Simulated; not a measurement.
# C3H4FN: single points with varied inputs, part 2 of 2

Gaussian basis; the settings change from run to run. Earlier steps stand in the parts before.

## Step 7: revPBE0/STO-3G

This run has charge +1, multiplicity 2, restricted open-shell orbitals, density fitting with def2-universal-jkfit, D4 dispersion, relativity set to scalar.

File in.yaml:

```yaml
crystal:
  periodic: [false, false, false]
  atoms:
    - {symbol: N, position_ang: [-0.377310, 0.877133, -1.012959]}
    - {symbol: C, position_ang: [0.137619, -0.161245, -0.210192]}
    - {symbol: F, position_ang: [0.837017, -1.105861, -0.986536]}
    - {symbol: C, position_ang: [-0.502185, -0.673050, 0.994605]}
    - {symbol: C, position_ang: [0.596536, 0.002040, 1.162960]}
    - {symbol: H, position_ang: [-1.009786, 0.505791, -1.711779]}
    - {symbol: H, position_ang: [0.371765, 1.354895, -1.499691]}
    - {symbol: H, position_ang: [-1.313582, -1.240925, 1.419193]}
    - {symbol: H, position_ang: [1.348626, 0.394822, 1.827197]}
basis:
  gaussian: {orbitals: STO-3G, fitting: {mean_field: def2-universal-jkfit}}
total_charge: 1
magnetization: {spin_polarized: false, initial_magnetization: 1}
hamiltonian: {xc: {name: revPBE0}, dispersion: d4, pseudopotentials: {relativity: scalar}}
```

Command:

```bash
dft run in.yaml --threads 2 --pin off --events-out ev --progress --plain --max-ram 4352MiB
```

The program printed, shortened:

```text
Functional definition: revPBE0
  name "revPBE0"
  cite "Zhang & Yang, Phys. Rev. Lett. 80, 890 (1998) doi:10.1103/PhysRevLett.80.890"
  cite "Adamo & Barone, J. Chem. Phys. 110, 6158 (1999) doi:10.1063/1.478522"
  cite "Perdew, Burke & Ernzerhof, Phys. Rev. Lett. 77, 3865 (1996) doi:10.1103/PhysRevLett.77.3865"
[...]
451 factors; integrals over basis functions are off by at most 5.8e-3 eV
[...]
mean field -7275.09628207 eV, -267.3548571288 hartree, gradient 7.7e-6 eV, S^2 0.750000; 6 other end points of the search recorded, 0 dependent functions left out
reference -7275.09630334 eV, -267.3548579103 hartree; 19, 18 occupied and 10, 11 virtual orbitals, 451 factors
Total energy: -7275.41070535 eV, -267.3664119712 hartree
Relativity: scalar
```

Wall time 3.4 s (2 threads of Arm Neoverse V1, shared host).

## Step 8: B97M-V/STO-3G

Options: charge +1, multiplicity 2, coordinates scaled by 1.12, relativity set to none, high accuracy.

File in.yaml:

```yaml
crystal:
  periodic: [false, false, false]
  atoms:
    - {symbol: N, position_ang: [-0.422587, 0.982389, -1.134514]}
    - {symbol: C, position_ang: [0.154133, -0.180595, -0.235415]}
    - {symbol: F, position_ang: [0.937458, -1.238564, -1.104920]}
    - {symbol: C, position_ang: [-0.562447, -0.753816, 1.113957]}
    - {symbol: C, position_ang: [0.668121, 0.002285, 1.302516]}
    - {symbol: H, position_ang: [-1.130961, 0.566486, -1.917193]}
    - {symbol: H, position_ang: [0.416376, 1.517482, -1.679653]}
    - {symbol: H, position_ang: [-1.471212, -1.389836, 1.589497]}
    - {symbol: H, position_ang: [1.510461, 0.442201, 2.046461]}
basis:
  gaussian: {orbitals: STO-3G}
total_charge: 1
magnetization: {spin_polarized: true, initial_magnetization: 1}
hamiltonian: {xc: {name: B97M-V}, pseudopotentials: {relativity: none}}
accuracy: high
output: {forces: true}
```

Launched as before.

The program printed, shortened:

```text
Functional definition: B97M-V
  name "B97M-V"
  cite "Mardirossian & Head-Gordon, J. Chem. Phys. 142, 074111 (2015) doi:10.1063/1.4907719"
  cite "Becke, J. Chem. Phys. 107, 8554 (1997) doi:10.1063/1.475007"
  cite "Vydrov & Van Voorhis, J. Chem. Phys. 133, 244103 (2010) doi:10.1063/1.3521275"
  # Of w^i u^j: cxij and so on, Table III.
[...]
  gx(w, u) = cx00 + cx01*u + cx02*u^2 + (cx10 + cx11*u)*w
  gss(w, u) = css00 + css02*u^2 + css10*w + (css32*w^3 + css42*w^4)*u^2
  gos(w, u) = cos00 + cos01*u + cos03*u^3 + cos10*w + cos32*w^3*u^2
[...]
      + integral(e_c_pw_mod_opposite_spin*gos(b97_w_opposite, b97_u_opposite)) + vv10(b, c)
611 factors; integrals over basis functions are off by at most 2.7e-8 eV
[...]
mean field -7272.99354252 eV, -267.2775828757 hartree, gradient 4.5e-8 eV, S^2 0.754004; 7 other end points of the search recorded, 0 dependent functions left out
[...]
Total energy: -7272.99354600 eV, -267.2775830033 hartree
Atom 0 at    -0.422587     0.982389    -1.134514 Å, force     1.793387    -2.478202    -2.038531 eV/Å
Atom 1 at     0.154133    -0.180595    -0.235415 Å, force     0.506994    -1.628933     3.186556 eV/Å
Atom 2 at     0.937458    -1.238564    -1.104920 Å, force    -2.155159     3.044031     1.842840 eV/Å
Atom 3 at    -0.562447    -0.753816     1.113957 Å, force     3.456261     2.214285    -0.963201 eV/Å
Atom 4 at     0.668121     0.002285     1.302516 Å, force    -3.233309    -1.812219    -1.959853 eV/Å
Atom 5 at    -1.130961     0.566486    -1.917193 Å, force     1.458539     1.064121     1.862477 eV/Å
Atom 6 at     0.416376     1.517482    -1.679653 Å, force    -1.984007    -0.977389     1.381334 eV/Å
Atom 7 at    -1.471212    -1.389836     1.589497 Å, force     2.382378     1.745124    -1.293285 eV/Å
Atom 8 at     1.510461     0.442201     2.046461 Å, force    -2.225084    -1.170819    -2.018337 eV/Å
Dipole moment:    -0.158414     0.299675    -0.163857 e Å
```

Wall time 3.3 min (2 threads of Arm Neoverse V1, shared host); peak memory 0.72 GiB.

Largest force 4.216 eV/Å, ⟨S²⟩ 0.754.

## Step 9: SPW92/def2-TZVPD

Options: atoms shaken by 0.08 Å, finite nuclei, the search for lower states set to full.

File in.yaml:

```yaml
crystal:
  periodic: [false, false, false]
  atoms:
    - {symbol: N, position_ang: [-0.449009, 1.038216, -0.911190]}
    - {symbol: C, position_ang: [-0.015865, -0.163450, -0.274710]}
    - {symbol: F, position_ang: [0.820541, -1.064219, -1.044134]}
    - {symbol: C, position_ang: [-0.401906, -0.765585, 0.925315]}
    - {symbol: C, position_ang: [0.540693, 0.027146, 1.192712]}
    - {symbol: H, position_ang: [-1.017620, 0.399964, -1.822869]}
    - {symbol: H, position_ang: [0.375144, 1.381980, -1.467362]}
    - {symbol: H, position_ang: [-1.310943, -1.285569, 1.468973]}
    - {symbol: H, position_ang: [1.350357, 0.582616, 1.918633]}
basis:
  gaussian: {orbitals: def2-TZVPD, nuclear_model: gaussian}
hamiltonian: {xc: {name: SPW92}}
scf: {lower_state_search: full}
output: {forces: true}
```

The command is unchanged.

The program printed, shortened:

```text
Functional definition: SPW92
  name "SPW92"
  cite "Dirac, Proc. Camb. Phil. Soc. 26, 376 (1930) doi:10.1017/S0305004100016108"
  cite "Slater, Phys. Rev. 81, 385 (1951) doi:10.1103/PhysRev.81.385"
  cite "Perdew & Wang, Phys. Rev. B 45, 13244 (1992) doi:10.1103/PhysRevB.45.13244"
[...]
1102 factors; their error is unknown
[...]
mean field -7323.21485792 eV, -269.1231821752 hartree, gradient 8.6e-6 eV, S^2 0.000000; 0 other end points of the search recorded, 0 dependent functions left out
[...]
reference -7323.21490607 eV, -269.1231839448 hartree; 19, 19 occupied and 205, 205 virtual orbitals, 1102 factors
Total energy: -7323.21490607 eV, -269.1231839448 hartree
Atom 0 at    -0.449009     1.038216    -0.911190 Å, force    -1.617804    -4.303665    -4.138340 eV/Å
Atom 1 at    -0.015865    -0.163450    -0.274710 Å, force     3.867208     1.532615     1.333764 eV/Å
Atom 2 at     0.820541    -1.064219    -1.044134 Å, force    -0.953964     1.105206    -0.180445 eV/Å
Atom 3 at    -0.401906    -0.765585     0.925315 Å, force    -5.744288    -2.693122     2.751852 eV/Å
Atom 4 at     0.540693     0.027146     1.192712 Å, force     4.086137     2.646367     0.281512 eV/Å
Atom 5 at    -1.017620     0.399964    -1.822869 Å, force     1.345470     2.872909     2.484966 eV/Å
Atom 6 at     0.375144     1.381980    -1.467362 Å, force    -0.467661    -0.124810     0.526031 eV/Å
Atom 7 at    -1.310943    -1.285569     1.468973 Å, force     1.711704     0.508556    -1.190863 eV/Å
Atom 8 at     1.350357     0.582616     1.918633 Å, force    -2.226802    -1.544056    -1.868478 eV/Å
Dipole moment:    -0.035368     0.157833     0.131435 e Å
```

Wall time 2.7 s (2 threads of Arm Neoverse V1, shared host).

Largest force 6.915 eV/Å, dipole 1.00 D.

## Step 10: SPW92/def2-mTZVPP

This run has atoms shaken by 0.15 Å.

File in.yaml:

```yaml
crystal:
  periodic: [false, false, false]
  atoms:
    - {symbol: N, position_ang: [-0.493208, 0.714712, -1.188255]}
    - {symbol: C, position_ang: [-0.089075, -0.214754, -0.282701]}
    - {symbol: F, position_ang: [0.505215, -0.981149, -1.015466]}
    - {symbol: C, position_ang: [-0.678263, -0.189532, 1.228087]}
    - {symbol: C, position_ang: [0.529983, -0.117396, 0.998794]}
    - {symbol: H, position_ang: [-0.963877, 0.588859, -1.682109]}
    - {symbol: H, position_ang: [0.561865, 1.420940, -1.555953]}
    - {symbol: H, position_ang: [-1.410541, -1.297767, 1.481520]}
    - {symbol: H, position_ang: [1.589332, 0.322330, 1.606848]}
basis:
  gaussian: {orbitals: def2-mTZVPP}
hamiltonian: {xc: {name: SPW92}}
output: {forces: true}
```

Same command.

The program printed, shortened:

```text
Functional definition: SPW92
  name "SPW92"
  cite "Dirac, Proc. Camb. Phil. Soc. 26, 376 (1930) doi:10.1017/S0305004100016108"
  cite "Slater, Phys. Rev. 81, 385 (1951) doi:10.1103/PhysRev.81.385"
  cite "Perdew & Wang, Phys. Rev. B 45, 13244 (1992) doi:10.1103/PhysRevB.45.13244"
[...]
1090 factors; their error is unknown
[...]
mean field -7313.98831575 eV, -268.7841130046 hartree, gradient 3.1e-5 eV, S^2 0.000000; 0 other end points of the search recorded, 0 dependent functions left out
[...]
reference -7313.98834234 eV, -268.7841139815 hartree; 19, 19 occupied and 106, 106 virtual orbitals, 1090 factors
Total energy: -7313.98834234 eV, -268.7841139815 hartree
Atom 0 at    -0.493208     0.714712    -1.188255 Å, force    32.913383    15.031468    31.748709 eV/Å
Atom 1 at    -0.089075    -0.214754    -0.282701 Å, force    -3.147237     6.593284     3.749579 eV/Å
Atom 2 at     0.505215    -0.981149    -1.015466 Å, force     4.810258   -10.077450    -4.138315 eV/Å
Atom 3 at    -0.678263    -0.189532     1.228087 Å, force    -8.453780    -7.963552    -0.885469 eV/Å
Atom 4 at     0.529983    -0.117396     0.998794 Å, force     9.299017     5.034211     1.965835 eV/Å
Atom 5 at    -0.963877     0.588859    -1.682109 Å, force   -30.133161    -8.206651   -32.018257 eV/Å
Atom 6 at     0.561865     1.420940    -1.555953 Å, force    -4.373565    -2.752305     0.824085 eV/Å
Atom 7 at    -1.410541    -1.297767     1.481520 Å, force     1.648802     3.998837     0.428733 eV/Å
Atom 8 at     1.589332     0.322330     1.606848 Å, force    -2.563717    -1.657842    -1.674900 eV/Å
Dipole moment:     0.121849    -0.083450     0.098598 e Å
```

Wall time 1.2 s (2 threads of Arm Neoverse V1, shared host).

Largest force 48.137 eV/Å, dipole 0.85 D.

## Step 11: All runs side by side

```csv
level,charge,multiplicity,geometry,functions,energy (eV),time
B2PLYP/pcseg-2,0,3,relaxed,206,-7372.882,21 s
BLYP/def2-mTZVP,-1,2,shaken,107,-7376.124,7.5 s
BLYP/6-31++G**,0,1,relaxed,119,-7379.158,2.4 s
LC-wPBE/def2-SVP,0,1,scaled,90,-7367.212,1.6 s
B97/def2-mTZVP,0,1,shaken,107,-7380.074,4.8 s
revPBE0/STO-3G,1,2,relaxed,29,-7275.411,3.4 s
B97M-V/STO-3G,1,2,scaled,29,-7272.994,3.3 min
SPW92/def2-TZVPD,0,1,shaken,224,-7323.215,2.7 s
SPW92/def2-mTZVPP,0,1,shaken,125,-7313.988,1.2 s
```

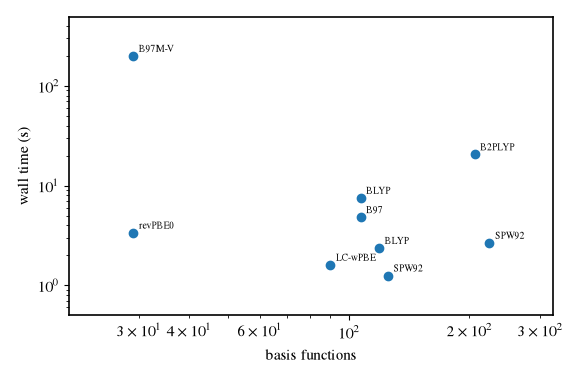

Wall time against the number of basis functions (shared host).

## Step 12: Summary of results

What follows sums up all 2 parts.

```
quantity                     value
    runs                         9
quickest  SPW92/def2-mTZVPP, 1.2 s
 slowest    B97M-V/STO-3G, 3.3 min
```

What this shows: The runs differ in state or geometry as well as level, so their energies can't be set against each other. B97M-V/STO-3G took 160 times as long as SPW92/def2-mTZVPP. The jobs differ in tasks and options as well as level. At the PBE0-D4/def2-TZVP geometry and in the same state, runs without warnings or point charges leave forces up to 1.56 eV/Å (BLYP/6-31++G**), against 48.1 eV/Å where the atoms were moved.
